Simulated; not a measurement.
# LiBr: thermopower against doping

LiBr, hexagonal, space group P6₃mc (No. 186); a = 4.046 Å and c = 6.483 Å. The bands were computed in the unnamed code with LDA on 18 × 18 × 10 k-points. The Boltzmann equation is solved for rigid bands with a constant relaxation time τ. The cell was relaxed with the same functional.

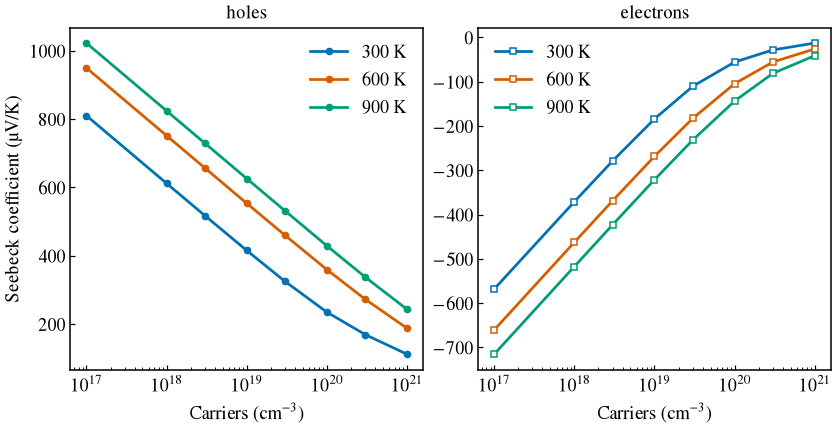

**Which carriers give the larger |S| at 300 K and 10²⁰ cm⁻³?** Holes: 235 µV/K against 56 µV/K.

**What is S of holes at 10¹⁹ cm⁻³ and 300 K?** About 415 µV/K.

**What does heating to 900 K do to it?** |S| rises to 626 µV/K.

**Why does |S| fall with doping?** More carriers bring the Fermi level closer to the band of the holes or into it, so that each carries less energy relative to the Fermi level.

A crystal with so wide a gap can hardly be doped like this; the curves show what its bands alone would give. The bands have no spin–orbit coupling, which in a crystal with Br shifts and splits the band edges somewhat. LiBr normally takes another structure (Fm3̄m).

Wall times in the study that this comes from, which may hold more runs than are used here (unnamed code, LDA, LiBr, 4 atoms, k-mesh 6×6×4, cutoff 420 eV), all on 2 threads of Arm Neoverse V2, shared host:

| run | dense mesh | runs | wall time |
| --- | --- | --- | --- |
| SCF | – | 1 | 1.2 s |
| cell relaxation | – | 2 | 5.2 to 6.3 s each |
| SCF, dense-mesh levels and bands, from a saved state | 18×18×10 | 1 | 15 s |
| SCF and states at listed k-points, from a saved state | – | 1 | 7.4 s |
